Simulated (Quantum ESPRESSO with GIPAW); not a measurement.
# KCaF₃: which site gives which ¹⁹F line

KCaF₃, orthorhombic, space group Pnma (No. 62). Shieldings were computed by the GIPAW method with PBEsol in Quantum ESPRESSO, after the atoms had been relaxed in the given cell. Shifts (zero: CFCl₃) follow from the shieldings by a line fitted to 5 measured values of other solids, which scatter about it by 5.3 ppm. The spectrum is drawn from the tensors for spinning at 60 kHz in 11.7 T, with lines 2.0 ppm wide; couplings between nuclei are left out.

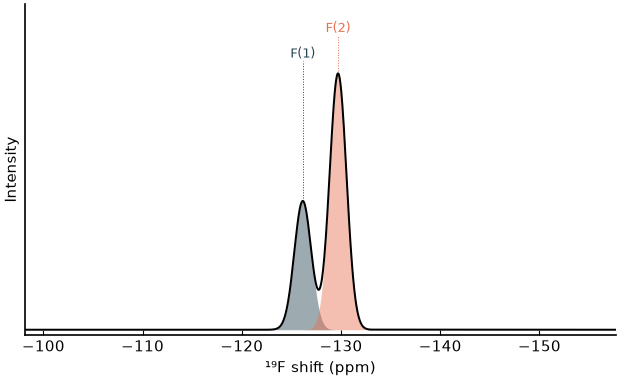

| site | neighbours | atoms in the computed cell | shift (ppm) |
| --- | --- | --- | --- |
| F(1) | two Ca and two K at 2.24 to 2.74 Å | 4 | −126.1 |
| F(2) | two Ca and three K at 2.25 to 3.06 Å | 8 | −129.7 |

Each line's area counts the atoms of its site, here 1 : 2 from left to right. The scale runs to the left, so the line farthest to the right belongs to the most shielded site, F(2). Spinning sidebands, none over 4 % of the strongest line, lie outside the window. The run says nothing on whether this crystal structure is the stable one.

Measured cost of this study's runs, whether or not they are used above (PBEsol, KCaF3, 20 atoms, k-mesh 3×2×3, cutoff 55 Ry), all on 4 MPI ranks of Arm Neoverse N1, shared host:

| program | run | wall time |
| --- | --- | --- |
| Quantum ESPRESSO's pw.x | SCF | 3 min |
| Quantum ESPRESSO's gipaw.x | NMR shieldings | 28 min |

Each time is that of one step. Some steps read the files of earlier runs, which need not all be listed here.

[This study's Quantum ESPRESSO runs used a patched development version (8.0dev).]
